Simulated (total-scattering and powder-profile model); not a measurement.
# CrInCdS₄: how vibrations blur the distances

CrInCdS₄ (space group Imma, No. 74), a = 7.478 Å, b = 7.582 Å and c = 10.721 Å (computed by DFT). G(r) was computed for X-rays from the same positions with three strengths of thermal motion, and cut at Q = 25 Å⁻¹.

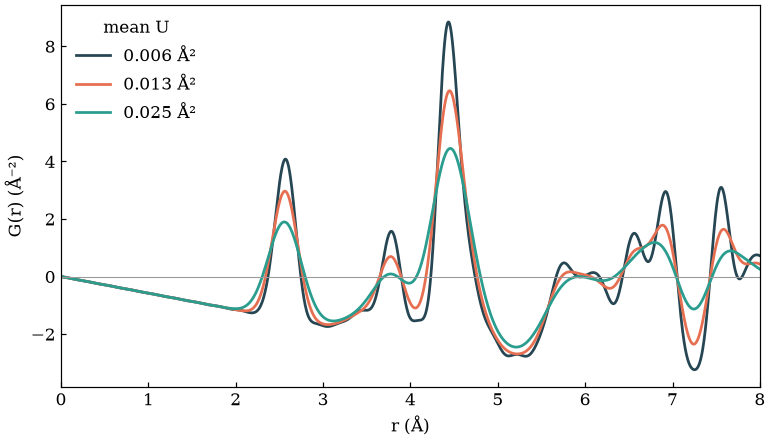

The highest peak shown, at 4.43 Å, sinks from 8.8 to 4.5 Å⁻² as the mean square displacement of the atoms (along one direction) goes from 0.006 to 0.025 Å². A pair's distance spreads by the displacements of both atoms, so its peak has the variance Uᵢ + Uⱼ; the number of pairs, and with it the area, stays. The model lets near neighbours move partly together, which keeps the first peaks sharper than the far ones. The structure is taken as given: this run doesn't tell whether it is the form that the compound takes at room conditions.
